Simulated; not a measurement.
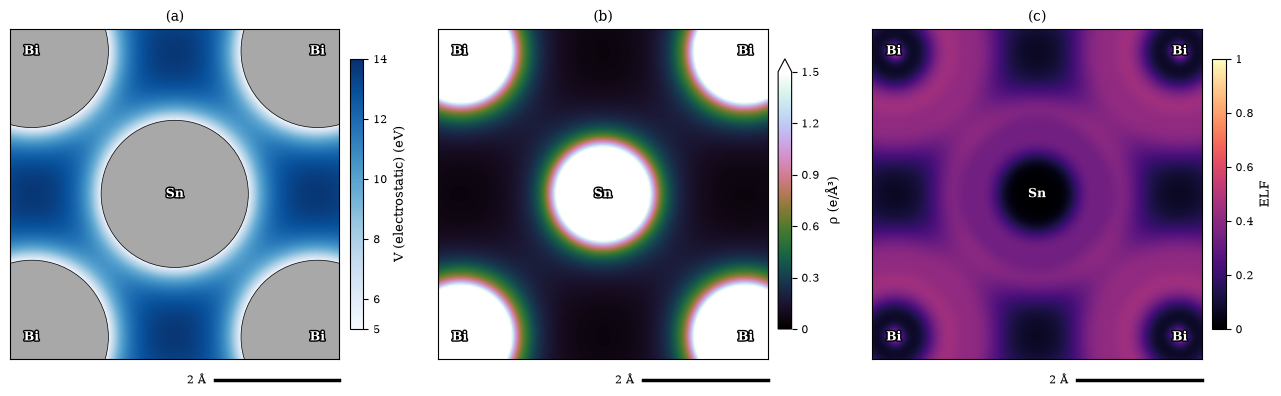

Figure. Sn$_{3}$Bi. (a) electrostatic potential energy of an electron; (b) valence charge density (pseudo); (c) ELF on the (001) plane of the conventional cell. Grey discs cover the atomic cores in the potential map.

Space group I4/mmm; a structure from a database of computed crystals, not necessarily the ambient phase; computed without spin polarisation.

Theory: DFT r2SCAN, scalar-relativistic, plane waves, PAW.

In a PAW calculation such maps are meaningful between the atoms, not at the nuclei.

```
Sn Bi
1.0
     4.60305    0.00000    0.00000
     0.00000    4.60305    0.00000
     0.00000    0.00000   10.82167
Sn Bi
6 2
Direct
  0.00000 0.00000 0.50000
  0.50000 0.50000 0.00000
  0.50000 0.00000 0.25000
  0.00000 0.50000 0.75000
  0.00000 0.50000 0.25000
  0.50000 0.00000 0.75000
  0.00000 0.00000 0.00000
  0.50000 0.50000 0.50000
```

What do the fields say about this system?

The section cuts through Sn and Bi sites. Sn–Bi (3.25 Å): the density is about 0.19 e/Å³ at the midpoint; the ELF is about 0.40 at the midpoint. Between the atoms the lowest density in this plane is 0.05 e/Å³. The features right at Bi lie inside the PAW spheres, where the map follows smoothed inner orbitals and isn't to be read closely. Outside the cores the potential energy rises away from the atoms and is highest about 2.3 Å from the nearest atoms; its zero is arbitrary.

Does the calculation make it a metal, or give it a gap?

It is metallic or semimetallic at this level of theory: no gap opens.

Timing: the r2SCAN single point behind this (4 atoms in its input) took 56 s of wall time on 2 threads of Intel Xeon at 2.5 GHz (Skylake/Cascade Lake), with a peak memory of 1.1 GiB. Launch command: `dft run input.yaml --threads 2 --pin off --max-ram 5120MiB --backend cpu --events-out ev --progress --plain --runs-dir out`. The host was shared with other jobs. The program was a development build.
